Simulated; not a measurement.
# Ca: vibrational heat capacity

Calcium (Ca) in the cubic space group Fm3̄m; a = 5.336 Å. The phonons behind the curve were computed with LDA from force constants that density-functional perturbation theory gave on 4 × 4 × 4 wavevectors (a plane-wave cutoff of 420 eV and 16 × 16 × 16 k-points), at the computed lattice constants.

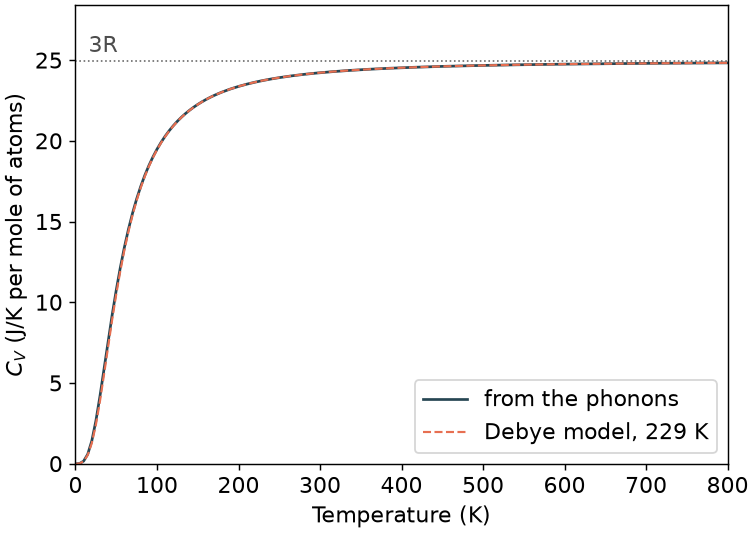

At 300 K the heat capacity is 24.2 J/K per mole of atoms, 97 % of the classical 3R = 24.9. Half of 3R is reached at 56 K and 90 % at 156 K. The highest phonon frequency is 180 cm⁻¹, which corresponds to 259 K: far below that temperature the stiffest modes are hardly excited. The dashed line is a Debye model with 229 K, taken from the second moment of the spectrum. It departs most near 35 K, where it is 0.3 J/K lower than the sum over the computed modes. All of this is harmonic, at constant volume.

The run (DFPT phonons, LDA, Ca, 1 atom, k-mesh 16×16×16, cutoff 420 eV, q-mesh 4×4×4) took 1.8 min on 4 threads of Arm Neoverse V2, shared host.
